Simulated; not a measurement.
**CuSn: single-point calculation**

The run: single-point calculation of CuSn (4 atoms in the cell). Method and program: DFT r2SCAN, scalar-relativistic, plane waves, PAW, no spin polarisation.

The structure derives from an entry of the Crystallography Open Database. Figures and captions count atoms from 1; the log counts them from 0 in places.

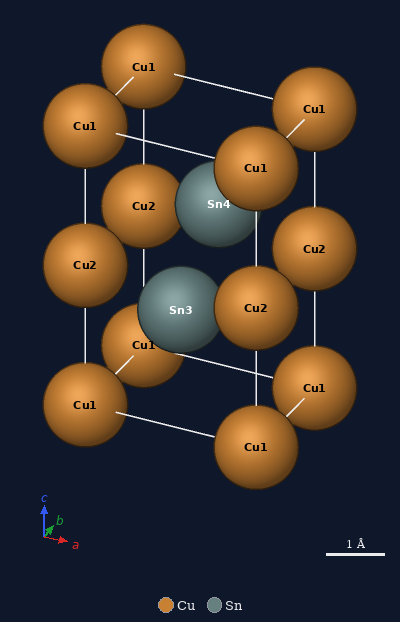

Figure 1. The structure as given in the input (spheres-only view of the cell of the calculation, seen slightly off an axis; atoms are numbered from 1 in the order of the input). An atom can appear more than once, as a periodic image.

## Input file
```yaml
crystal:
  lattice:
    - [4.138654805, 0.0, 0.0]
    - [-2.0693274025, 3.5841801986, 0.0]
    - [0.0, 0.0, 5.0123261012]
  atoms:
    - { symbol: Cu, position: [0.0, 0.0, 0.0] }
    - { symbol: Cu, position: [0.0, 0.0, 0.5] }
    - { symbol: Sn, position: [0.3333333333, 0.6666666667, 0.25] }
    - { symbol: Sn, position: [0.6666666667, 0.3333333333, 0.75] }
basis:
  ecutwfc: 500
kpoints:
  mp_grid: { grid: [12, 12, 8] }
hamiltonian:
  xc: r2scan
scf:
  occupations: { method: gaussian, width: 0.15 }
output:
  forces: true
  stress: true
  eigenvalues: true
  write_density: true
  write_potential: true
  elf: true
  volumetric_format: npy
```

Hardware: 2 threads of Intel Xeon @ 2.50GHz (Skylake/Cascade Lake), 189 GiB of memory available, shared host.

Command:
```bash
dft run input.yaml --threads 2 --pin off --max-ram 5120MiB --backend cpu --events-out ev --progress --plain --runs-dir out
```

## What the program printed
```
Engine: dft, x86_64-unknown-linux-gnu
Pseudopotentials: kind: paw
Pseudopotential: Cu, paw, valence charge 19, recommended cutoff 500 eV (meta_gga), Cu.paw
Pseudopotential: Sn, paw, valence charge 14, recommended cutoff 500 eV (meta_gga), Sn.paw
Functional definition: r2SCAN
  parameter k0 = 0.174
  parameter k1 = 0.065
  parameter a1 = 4.9479
  exchange = r2scan_x(k0 = k0, k1 = k1, a1 = a1)
  correlation = r2scan_c
Crystal: 4 atoms, lattice volume = 74.351 Å³
Basis set: ecut = 500 eV, 1873 PW (Γ), exchange–correlation on 128×128×160 points (64 copies of the dense FFT grid, shifted against one another)
Bands: 40, of which v1, the nominal top of the filled ones, is band 33 counted from 1 (32 counted from 0)
Symmetry: 24 space group operations
Space group: P63/mmc (ITA 194), of the structure as read, at distance tolerance 4.2e-5 Å
k-points: 95 of 1152
Non-local potential: Cu, projectors of the file, l = 0: 3, l = 1: 2, l = 2: 3, l = 3: 1
Non-local potential: Sn, projectors of the file, l = 0: 2, l = 1: 2, l = 2: 2, l = 3: 2
PAW form: soft (Blöchl's): semilocal exchange-correlation on the pseudo side does not see the compensation charge
PAW frozen core: Cu, regenerated for the run's functional (the file was generated under x = pbe(κ = 0.804, μ = 0.2195149727645171), c = pbe(β = 0.06672455060314922))
PAW frozen core: Sn, regenerated for the run's functional (the file was generated under x = pbe(κ = 0.804, μ = 0.2195149727645171), c = pbe(β = 0.06672455060314922))
PAW one-centre angular grid: Cu, 590 points (default); XC on 160 Gauss nodes
PAW one-centre angular grid: Sn, 590 points (default); XC on 249 of its mesh's 2787 points in the sphere
Initial density: superposition of atomic densities (neutral atoms: chi_scale 0, normalization atom), corrected by the library's trained network
Initial wavefunctions: pseudopotential atomic-orbital guess
Functional: x = r2scan, c = r2scan; τ floored in thin density (d = 2e-4 eV/Å³)
SCF iter   1: F=—  HF=-25339.747094 eV  |F-HF|=—  |Δ(HF+E_count)|=         —  Δρ=2.68e-2  dr2=3.38e-1  dr2_τ=4.33e-3  ethr=1.77e-3  ⟨swp⟩=6.6  Hψ=14989  notcnv=0  defer=11
preconditioner: auto → LDOS  [metal: Δε(μ)=0.035 eV  Ē_g=16.264 eV  σ=0.150 eV  W_gap=0.13  n_scr=22 (ndim 8)  ℏωp=30.5 eV  f_vac=0.011  D(μ)=1.38/eV (n_scr^D=8)  β→1.0]
SCF iter   2: F=—  HF=-25339.946876 eV  |F-HF|=—  |Δ(HF+E_count)|=   2.00e-1  Δρ=5.16e-2  dr2=1.14e0  dr2_τ=5.45e-3  ethr=5.12e-4  ⟨swp⟩=2.0  Hψ=8170  notcnv=0  defer=192  recentre
SCF iter   3: F=—  HF=-25339.727938 eV  |F-HF|=—  |Δ(HF+E_count)|=   2.19e-1  Δρ=9.89e-3  dr2=5.25e-2  dr2_τ=2.89e-4  ethr=5.12e-4  ⟨swp⟩=2.0  Hψ=8096  notcnv=0  defer=183
SCF iter   4: F=—  HF=-25339.718949 eV  |F-HF|=—  |Δ(HF+E_count)|=   8.99e-3  Δρ=7.67e-4  dr2=5.11e-4  dr2_τ=7.60e-6  ethr=7.95e-5  ⟨swp⟩=2.0  Hψ=4665  notcnv=0  defer=186
SCF iter   5: F=—  HF=-25339.719031 eV  |F-HF|=—  |Δ(HF+E_count)|=   8.18e-5  Δρ=2.53e-4  dr2=3.06e-5  dr2_τ=7.40e-7  ethr=7.74e-7  ⟨swp⟩=2.0  Hψ=4878  notcnv=0  defer=186
SCF iter   6: F=—  HF=-25339.719052 eV  |F-HF|=—  |Δ(HF+E_count)|=   2.14e-5  Δρ=3.61e-5  dr2=5.99e-7  dr2_τ=1.09e-8  ethr=4.63e-8  ⟨swp⟩=2.1  Hψ=5123  notcnv=0  defer=186
SCF iter   7: F=-25339.719053 eV  HF=-25339.719053 eV  |F-HF|=3.63e-9  |Δ(HF+E_count)|=   5.17e-7  Δρ=5.50e-6  dr2=3.58e-8  dr2_τ=5.56e-10  ethr=1.52e-10  ⟨swp⟩=13.6  Hψ=29560  notcnv=0
SCF 1 converged in 7 iterations: F = -25339.719053 eV  dr2 = 3.58e-8
  greatest PAW one-centre occupation: 1.000 electrons in one spin orbital (limit 2), on the Cu atom at site 1 (counted from 0), in its partial waves of l = 0
SCF converged after 7 iterations
Free energy (F): -25339.719053 eV
Harris-Foulkes:  -25339.719053 eV  (|F-HF|=3.63e-9)
Internal energy: -25339.703757 eV  (E = F + TS)
E sigma→0 (E₀):  -25339.711405 eV
Entropy (-TS):   -0.015295 eV (-3.824 meV/atom)
Fermi energy:    13.347208 eV
--- Per-component energies (eV) ---
  E_band       = -1032.323740
  E_kinetic    = 973.802821
  E_local      = -11650.907704  (includes V_loc(G=0)·N_el)
  E_nonlocal   = 724.745481
  E_hartree    = 5530.756457
  E_xc         = -916.762141
  E_vxc        = -458.886222  (∫ρ·V_xc dr)
  E_paw        = -11677.452409  (= ΣΔE_a)
  E_vpaw       = -1714.123250  (= ΣTr[D̂ρ^β])
  E_aug_tail   = 0.000296  (compensation charges beyond the density's cutoff)
  E_vtau       = 31.525635  (kinetic-family band-sum trace: ∫τ·v_τ [+ j·A + Jᵃ·Aᵃ] dr)
  E_ewald      = -8324.754983
  E_core_change = 0.868424  (= ΣΔE_core)
  E_smearing   = -0.015295  (= −TS)
  E_closure    = -0.000000  (closes the sum)
  Σ components = -25339.719053   (vs F -25339.719053, Δ=0.00e0)
--- Forces (eV/Å), atoms counted from 1 ---
  atom   1  Cu     0.00000000    -0.00000000     0.00000000
  atom   2  Cu     0.00000000     0.00000000    -0.00000000
  atom   3  Sn    -0.00000000    -0.00000000     0.00000000
  atom   4  Sn     0.00000000     0.00000000     0.00000000
  max |Σ_I F_I| component: 5.78e-19 eV/Å
--- Stress (GPa, compression-positive) ---
        0.023502      -0.000000       0.000000
        0.000000       0.023502      -0.000000
        0.000000      -0.000000      -0.012968
  P = ⅓ Tr σ = 0.0113 GPa (0.113 kbar)
--- Band table (eV; the first three rows and the last of 95) ---
  k-point 0: bands = ["-103.8245", "-103.8183", "-59.6558", "-59.6558", "-59.6521", "-59.6492", "-59.6492", "-59.5795", "-8.9257", "-8.9257", "-8.8921", "-8.8501", "-8.8501", "-8.8434", "-8.8434", "-8.8348", "-8.8052", "-8.8052", "1.6814", "7.4504", "7.9531", "8.7649", "8.7786", "8.7786", "9.3567", "9.3567", "9.8243", "9.8243", "10.3738", "10.3738", "11.9093", "14.4109", "14.4109", "15.6538", "15.6538", "17.1322", "17.6052", "19.5826", "21.0812", "21.0812"]
  k-point 1: bands = ["-103.8243", "-103.8185", "-59.6555", "-59.6555", "-59.6495", "-59.6495", "-59.6494", "-59.5822", "-8.9258", "-8.9258", "-8.8896", "-8.8521", "-8.8521", "-8.8453", "-8.8453", "-8.8366", "-8.8015", "-8.8015", "1.7827", "6.4081", "8.8177", "8.8177", "8.8227", "8.8872", "9.3846", "9.3846", "9.7916", "9.7916", "10.3059", "10.3059", "12.0798", "14.5342", "14.5342", "15.6838", "15.6838", "17.2544", "17.6309", "19.1927", "20.6108", "20.6108"]
  k-point 2: bands = ["-103.8236", "-103.8192", "-59.6548", "-59.6548", "-59.6502", "-59.6502", "-59.6415", "-59.5901", "-8.9243", "-8.9243", "-8.8825", "-8.8702", "-8.8702", "-8.8419", "-8.8332", "-8.8332", "-8.7974", "-8.7974", "2.0859", "5.2230", "8.9311", "8.9311", "8.9869", "9.4650", "9.4650", "9.5682", "9.6925", "9.6925", "10.1362", "10.1362", "12.7692", "14.8615", "14.8615", "15.7522", "15.7522", "17.5908", "17.6044", "18.3979", "19.8217", "19.8217"]
  k-point 94: bands = ["-103.8214", "-103.8214", "-59.6526", "-59.6526", "-59.6526", "-59.6526", "-59.6158", "-59.6158", "-8.8976", "-8.8976", "-8.8767", "-8.8767", "-8.8341", "-8.8341", "-8.8312", "-8.8312", "-8.8224", "-8.8224", "5.6426", "5.6426", "8.3331", "8.3331", "8.4887", "8.4887", "9.5452", "9.5452", "9.7572", "9.7572", "9.7876", "9.7876", "10.5015", "10.5015", "10.8024", "10.8024", "19.2681", "19.2681", "21.5996", "21.5996", "21.9645", "21.9645"]
```

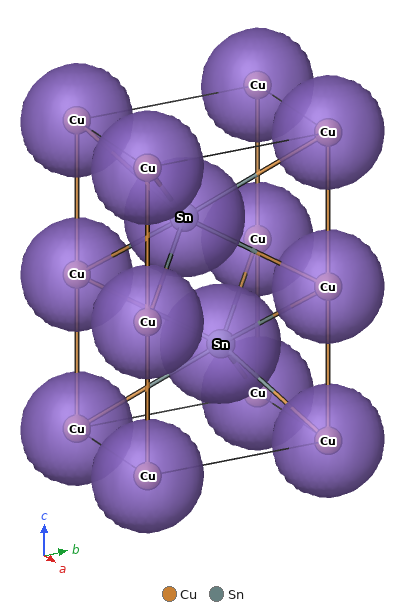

Figure 2. Isosurface of the valence charge density (pseudo) at 0.6 e/Å³ (purple), seen slightly off an axis. Sticks mark near contacts. The outline is the cell set on symmetry axes. At this value the density breaks into separate islands; it holds about 80 % of the electrons treated as valence (semicore included). It is pinched off along the Cu–Cu (2.51 Å) and Cu–Sn (2.70 Å) contacts. On the grid the lowest density along these lines, outside the cores, is 0.3 e/Å³ (Cu–Cu, 2.51 Å) and 0.29 e/Å³ (Cu–Sn, 2.70 Å). In a PAW calculation such maps are meaningful between the atoms, not at the nuclei.

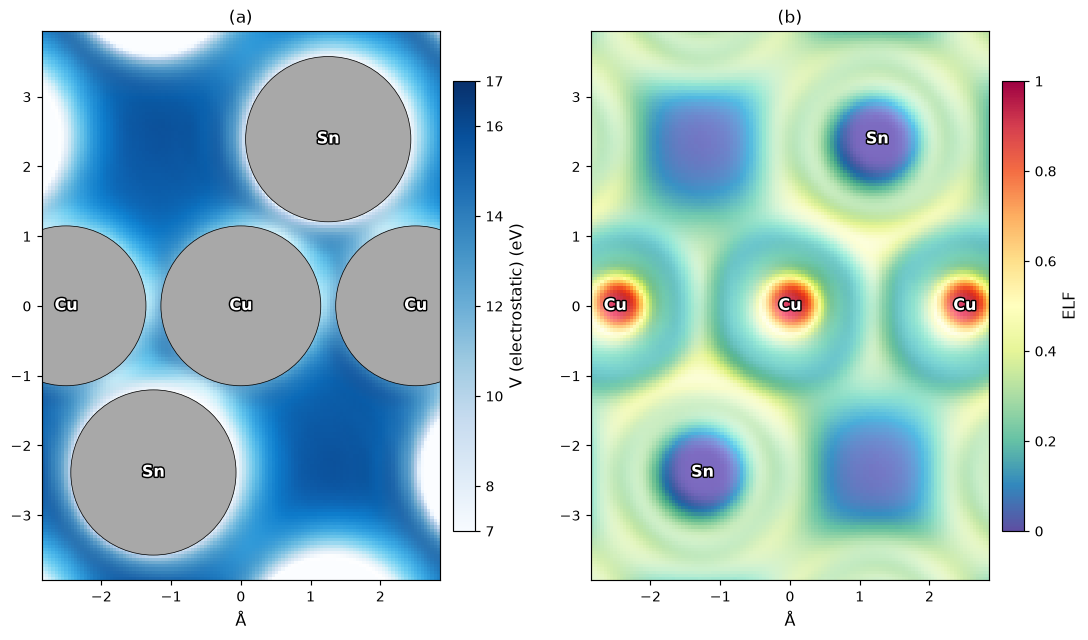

Figure 3. (a) electrostatic potential energy of an electron; (b) electron localisation function on the (110) plane of the conventional cell. Grey discs, where drawn, cover atomic cores. Atoms in the plane: Cu and Sn. Cu–Cu (2.51 Å): the ELF is about 0.25 at the midpoint; no localised pair between them. The strong features right at Cu lie inside the PAW spheres (semicore, d or f shells) and say nothing about bonding. Outside the cores the potential energy rises away from the atoms and is highest about 2.4 Å from the nearest atoms; outside the discs it spans about 9 eV, and its zero is arbitrary.

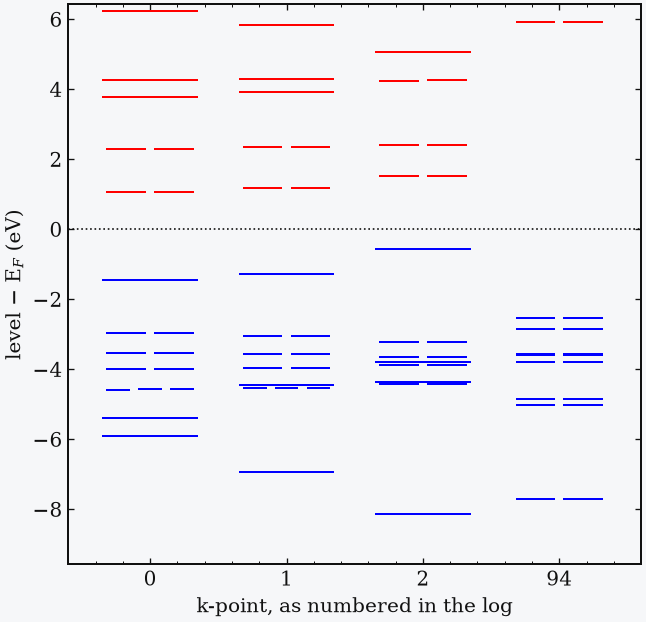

Figure 4. Kohn–Sham levels near the Fermi level (dotted) at the few k-points that the log prints; levels within 0.02 eV of each other stand side by side. The system is metallic on the full mesh.

## Summary

```json
{"quantity": "outcome", "value": "converged"}
{"quantity": "space group (tolerance 0.01 Å)", "value": "P6₃/mmc (194)"}
{"quantity": "electrons treated", "value": "66"}
{"quantity": "free energy", "value": "−25339.7191 eV"}
{"quantity": "Fermi energy", "value": "13.347 eV"}
{"quantity": "gap on the k-point mesh", "value": "none (metallic)"}
{"quantity": "pressure", "value": "0.01 GPa"}
{"quantity": "largest force (length of the vector)", "value": "under 0.001 eV/Å"}
{"quantity": "wall time", "value": "39 s (CPU time 75 s)"}
{"quantity": "peak memory", "value": "0.73 GiB"}
```
